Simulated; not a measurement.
# AlF₂ (doublet): one geometry, many settings at angle F2–Al1–F3 = 84.2°

Aim: run AlF₂ (doublet) at one geometry under a spread of methods and options, and see what each costs and gives.

Computed with an electronic-structure code, Gaussian basis. Level: the settings change from run to run.

32 further runs of the same task are left out: 16 for a known fault of the program, 2 for a mislabelled method, 13 that didn't finish, 1 set aside as unsound or not needed.

## 1. What is computed

The geometry derives from a PBE0/def2-TZVP stationary point (not a proven minimum). One angle is set to the value named; bond lengths are kept.

3 atoms, charge 0, spin multiplicity 2.

Atoms are counted from 1 here; the program's logs count them from 0.

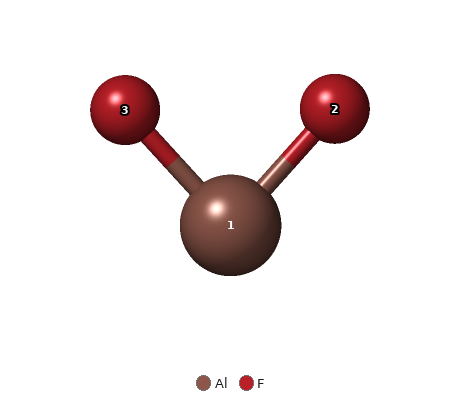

The geometry (aluminium brown, fluorine red); atoms are numbered from 1 in the order of the file.

Coordinates:

```xyz
3

Al    0.0000   -0.7144    0.0000
F     0.0000    0.5073   -1.1039
F     0.0000    0.5073    1.1039
```

## 2. HF/6-31G

Input file in.yaml:

```yaml
crystal:
  periodic: [false, false, false]
  atoms:
    - {symbol: Al, position_ang: [0.000000, -0.714390, 0.000000]}
    - {symbol: F, position_ang: [0.000000, 0.507289, -1.103871]}
    - {symbol: F, position_ang: [0.000000, 0.507289, 1.103871]}
basis:
  gaussian: {orbitals: 6-31G}
magnetization: {spin_polarized: false, initial_magnetization: 1}
hamiltonian: {xc: hf}
scf: {lower_state_search: light}
output: {orbitals: {seedname: orbitals}}
```

Started as:

```bash
> dft run in.yaml --threads 1 --pin off --events-out ev --progress --plain --max-ram 2393MiB
```

The log of the run:

```text
Functional definition: HF
  name "HF"
  cite "Fock, Z. Phys. 61, 126 (1930) doi:10.1007/BF01340294"
  parent pbe
  exchange = exact_x
  correlation = 0
299 factors; integrals over basis functions are off by at most 1.7e-4 eV
mean field evaluation 1: about -11991.2320 eV, gradient 4.0e1 eV
mean field evaluation 2: about -11991.3491 eV, gradient 4.0e1 eV
mean field evaluation 4: about -11994.5991 eV, gradient 1.3e0 eV
mean field evaluation 8: about -11994.6479 eV, gradient 2.5e-1 eV
mean field evaluation 16: about -11931.0137 eV, gradient 1.8e2 eV
mean field -11994.64813582 eV, -440.7951887267 hartree, gradient 6.2e-5 eV, S^2 0.750000; 0 other end points of the search recorded, 0 dependent functions left out
reference -11994.64813582 eV, -440.7951887267 hartree; 16, 15 occupied and 15, 16 virtual orbitals, 299 factors
Total energy: -11994.64813582 eV, -440.7951887267 hartree
```

Run time: 0.27 s. Hardware: 1 thread of Arm Neoverse N1, shared host.

## 3. MRCISD+Q(5,4)/6-31G

Edit in.yaml of step 2 so:

```diff
@@ -9,4 +9,2 @@
 magnetization: {spin_polarized: false, initial_magnetization: 1}
-hamiltonian: {xc: hf}
-scf: {lower_state_search: light}
-output: {orbitals: {seedname: orbitals}}
+correlation: {method: fic_mrcisd_q, electrons: outside_noble_gas, active_space: {window: {electrons: 5, orbitals: 4}}}
```

Launched as before.

The log of the run:

```text
Functional definition: HF
  name "HF"
  cite "Fock, Z. Phys. 61, 126 (1930) doi:10.1007/BF01340294"
  parent pbe
  exchange = exact_x
  correlation = 0
299 factors; integrals over basis functions are off by at most 1.7e-4 eV
mean field evaluation 1: about -11991.2320 eV, gradient 4.0e1 eV
mean field evaluation 2: about -11991.3491 eV, gradient 4.0e1 eV
mean field evaluation 4: about -11994.5991 eV, gradient 1.3e0 eV
mean field evaluation 8: about -11994.6479 eV, gradient 2.5e-1 eV
mean field evaluation 16: about -11994.6481 eV, gradient 2.3e-6 eV
mean field -11994.64813582 eV, -440.7951887267 hartree, gradient 2.3e-6 eV, S^2 0.750000; 0 other end points of the search recorded, 0 dependent functions left out
reference -11994.64813582 eV, -440.7951887267 hartree; 16, 15 occupied and 15, 16 virtual orbitals, 299 factors
state -11995.08151457 eV, -440.8111151023 hartree
contracted CI cycle   1: correlation 0.00000000 eV, 0.0000000000 hartree, residual 2.83e1 eV
contracted CI cycle   2: correlation -6.20057260 eV, -0.2278668400 hartree, residual 4.46e0 eV
contracted CI cycle   3: correlation -6.43579041 eV, -0.2365109352 hartree, residual 1.49e0 eV
contracted CI cycle   4: correlation -6.46406948 eV, -0.2375501719 hartree, residual 4.34e-1 eV
contracted CI cycle   5: correlation -6.46696267 eV, -0.2376564946 hartree, residual 1.80e-1 eV
contracted CI cycle   6: correlation -6.46742172 eV, -0.2376733643 hartree, residual 6.86e-2 eV
contracted CI cycle   7: correlation -6.46748761 eV, -0.2376757857 hartree, residual 2.68e-2 eV
contracted CI cycle   8: correlation -6.46749682 eV, -0.2376761242 hartree, residual 1.00e-2 eV
contracted CI cycle   9: correlation -6.46749828 eV, -0.2376761779 hartree, residual 3.67e-3 eV
contracted CI cycle  10: correlation -6.46749846 eV, -0.2376761845 hartree, residual 1.39e-3 eV
state -11995.08151457 eV, -440.8111151023 hartree; corrected -12001.96587355 eV, -441.0641106284 hartree
Total energy: -12001.96587355 eV, -441.0641106284 hartree
```

Wall time 3.8 s (1 thread of Arm Neoverse N1, shared host).

From the report: 24 determinants; active occupations 2.00, 1.99, 1.00, 0.01.

## 4. CCSD(T) on UHF/def2-SVP

Input file in.yaml:

```yaml
crystal:
  periodic: [false, false, false]
  atoms:
    - {symbol: Al, position_ang: [0.000000, -0.714390, 0.000000]}
    - {symbol: F, position_ang: [0.000000, 0.507289, -1.103871]}
    - {symbol: F, position_ang: [0.000000, 0.507289, 1.103871]}
basis:
  gaussian: {orbitals: def2-SVP}
magnetization: {spin_polarized: true, initial_magnetization: 1}
correlation: {method: ccsd_t, electrons: outside_noble_gas}
```

Same command.

The log of the run:

```text
Functional definition: HF
  name "HF"
  cite "Fock, Z. Phys. 61, 126 (1930) doi:10.1007/BF01340294"
  parent pbe
  exchange = exact_x
  correlation = 0
416 factors; integrals over basis functions are off by at most 4.3e-4 eV
mean field evaluation 1: about -11986.9112 eV, gradient 2.8e1 eV
mean field evaluation 2: about -11986.9396 eV, gradient 2.9e1 eV
mean field evaluation 4: about -11990.2549 eV, gradient 1.8e0 eV
mean field evaluation 8: about -11990.3204 eV, gradient 2.2e-1 eV
mean field evaluation 16: about -11990.3212 eV, gradient 2.1e-6 eV
mean field evaluation 32: about -11985.0652 eV, gradient 1.0e-1 eV
mean field -11990.32124493 eV, -440.6361784196 hartree, gradient 2.1e-6 eV, S^2 0.751206; 0 other end points of the search recorded, 0 dependent functions left out
7 core orbitals not correlated: weight in the atoms' cores, before any rotation towards them, 1.000 or more for the frozen orbitals, at most 0.000 for the correlated occupied ones
reference -11990.32124493 eV, -440.6361784196 hartree; 9, 8 occupied and 30, 31 virtual orbitals, 416 factors
second order -11.25598440 eV of doubles, -0.00000000 eV of singles
cycle   1  -11.09465001 eV  change    1.6e-1 eV  update   8.7e-2
cycle   2  -11.31460991 eV  change   -2.2e-1 eV  update   2.6e-2
cycle   3  -11.38874874 eV  change   -7.4e-2 eV  update   1.8e-2
cycle   4  -11.38726069 eV  change    1.5e-3 eV  update   5.0e-3
cycle   5  -11.38180649 eV  change    5.5e-3 eV  update   2.1e-3
cycle   6  -11.38217078 eV  change   -3.6e-4 eV  update   7.2e-4
cycle   7  -11.38249941 eV  change   -3.3e-4 eV  update   3.1e-4
cycle   8  -11.38251180 eV  change   -1.2e-5 eV  update   1.2e-4
cycle   9  -11.38252400 eV  change   -1.2e-5 eV  update   4.2e-5
cycle  10  -11.38252678 eV  change   -2.8e-6 eV  update   1.3e-5
perturbative correction -0.16177792 eV, -0.0059452288 hartree
Total energy: -12001.86554962 eV, -441.0604237920 hartree
```

It took 2 s on 1 thread of Arm Neoverse N1, shared host.

From the report: ⟨S²⟩ of the determinant 0.751 (pure doublet: 0.75); correlation -11.5443 eV; T1 0.018; largest double amplitude 0.02.

## 5. NEVPT4(SD)(3,6)/6-31G

Input file in.yaml:

```yaml
crystal:
  periodic: [false, false, false]
  atoms:
    - {symbol: Al, position_ang: [0.000000, -0.714390, 0.000000]}
    - {symbol: F, position_ang: [0.000000, 0.507289, -1.103871]}
    - {symbol: F, position_ang: [0.000000, 0.507289, 1.103871]}
basis:
  gaussian: {orbitals: 6-31G}
magnetization: {spin_polarized: false, initial_magnetization: 1}
correlation: {method: fic_nevpt4_sd, electrons: valence, active_space: {window: {electrons: 3, orbitals: 6}}}
```

Launched as before.

The log of the run:

```text
Functional definition: HF
  name "HF"
  cite "Fock, Z. Phys. 61, 126 (1930) doi:10.1007/BF01340294"
  parent pbe
  exchange = exact_x
  correlation = 0
299 factors; integrals over basis functions are off by at most 1.7e-4 eV
mean field evaluation 1: about -11991.2320 eV, gradient 4.0e1 eV
mean field evaluation 2: about -11991.3491 eV, gradient 4.0e1 eV
mean field evaluation 4: about -11994.5991 eV, gradient 1.3e0 eV
mean field evaluation 8: about -11994.6479 eV, gradient 2.5e-1 eV
mean field evaluation 16: about -11994.6481 eV, gradient 2.3e-6 eV
mean field -11994.64813582 eV, -440.7951887267 hartree, gradient 2.3e-6 eV, S^2 0.750000; 0 other end points of the search recorded, 0 dependent functions left out
reference -11994.64813582 eV, -440.7951887267 hartree; 16, 15 occupied and 15, 16 virtual orbitals, 299 factors
state -11995.11135149 eV, -440.8122115886 hartree
state -11995.11135149 eV, -440.8122115886 hartree; corrected -12001.95159103 eV, -441.0635857555 hartree
Total energy: -12001.95159103 eV, -441.0635857555 hartree
```

Wall time 3.4 s (1 thread of Arm Neoverse N1, shared host).

From the report: 55 determinants; active occupations 1.98, 1.00, 0.01, 0.00, 0.00, 0.00.

## 6. CCSD(T) on UHF/cc-pVDZ

Input file in.yaml:

```yaml
crystal:
  periodic: [false, false, false]
  atoms:
    - {symbol: Al, position_ang: [0.000000, -0.714390, 0.000000]}
    - {symbol: F, position_ang: [0.000000, 0.507289, -1.103871]}
    - {symbol: F, position_ang: [0.000000, 0.507289, 1.103871]}
basis:
  gaussian: {orbitals: cc-pVDZ}
magnetization: {spin_polarized: true, initial_magnetization: 1}
correlation: {method: ccsd_t, electrons: outside_noble_gas}
accuracy: high
```

Launched as before.

The log of the run:

```text
Functional definition: HF
  name "HF"
  cite "Fock, Z. Phys. 61, 126 (1930) doi:10.1007/BF01340294"
  parent pbe
  exchange = exact_x
  correlation = 0
913 factors; integrals over basis functions are off by at most 2.8e-9 eV
mean field evaluation 1: about -11993.4418 eV, gradient 2.8e1 eV
mean field evaluation 2: about -11993.4997 eV, gradient 2.9e1 eV
mean field evaluation 4: about -11996.8702 eV, gradient 1.8e0 eV
mean field evaluation 8: about -11996.9514 eV, gradient 2.4e-1 eV
mean field evaluation 16: about -11996.9524 eV, gradient 3.5e-6 eV
mean field evaluation 32: about -11991.8019 eV, gradient 1.8e0 eV
mean field -11996.95243771 eV, -440.8798702592 hartree, gradient 1.5e-8 eV, S^2 0.751336; 0 other end points of the search recorded, 0 dependent functions left out
7 core orbitals not correlated: weight in the atoms' cores, before any rotation towards them, 1.000 or more for the frozen orbitals, at most 0.000 for the correlated occupied ones
reference -11996.95243771 eV, -440.8798702592 hartree; 9, 8 occupied and 30, 31 virtual orbitals, 913 factors
second order -11.33691661 eV of doubles, -0.00000000 eV of singles
cycle   1  -11.12560495 eV  change    2.1e-1 eV  update   9.0e-2
cycle   2  -11.36082381 eV  change   -2.4e-1 eV  update   2.8e-2
cycle   3  -11.43953325 eV  change   -7.9e-2 eV  update   1.8e-2
cycle   4  -11.43734400 eV  change    2.2e-3 eV  update   5.2e-3
cycle   5  -11.43167753 eV  change    5.7e-3 eV  update   2.3e-3
cycle   6  -11.43234562 eV  change   -6.7e-4 eV  update   8.1e-4
cycle   7  -11.43278524 eV  change   -4.4e-4 eV  update   3.3e-4
cycle   8  -11.43279380 eV  change   -8.6e-6 eV  update   1.4e-4
cycle   9  -11.43278848 eV  change    5.3e-6 eV  update   5.0e-5
cycle  10  -11.43279020 eV  change   -1.7e-6 eV  update   1.4e-5
cycle  11  -11.43278908 eV  change    1.1e-6 eV  update   6.6e-6
cycle  12  -11.43279221 eV  change   -3.1e-6 eV  update   2.4e-6
cycle  13  -11.43279202 eV  change    1.9e-7 eV  update   9.4e-7
cycle  14  -11.43279189 eV  change    1.3e-7 eV  update   3.9e-7
cycle  15  -11.43279204 eV  change   -1.5e-7 eV  update   1.6e-7
cycle  16  -11.43279207 eV  change   -3.3e-8 eV  update   6.5e-8
cycle  17  -11.43279210 eV  change   -3.3e-8 eV  update   2.6e-8
cycle  18  -11.43279191 eV  change    1.9e-7 eV  update   6.0e-8
cycle  19  -11.43279192 eV  change   -6.3e-9 eV  update   1.6e-8
cycle  20  -11.43279190 eV  change    1.3e-8 eV  update   5.6e-9
cycle  21  -11.43279190 eV  change   1.3e-10 eV  update   2.3e-9
cycle  22  -11.43279190 eV  change   7.7e-10 eV  update  9.8e-10
perturbative correction -0.18157976 eV, -0.0066729329 hartree
Total energy: -12008.56680936 eV, -441.3066905451 hartree
```

Run time: 4.6 s. Hardware: 1 thread of Arm Neoverse N1, shared host.

From the report: ⟨S²⟩ of the determinant 0.751 (pure doublet: 0.75); correlation -11.6144 eV; T1 0.018; largest double amplitude 0.02.

(Part 1 of 2 ends here.)
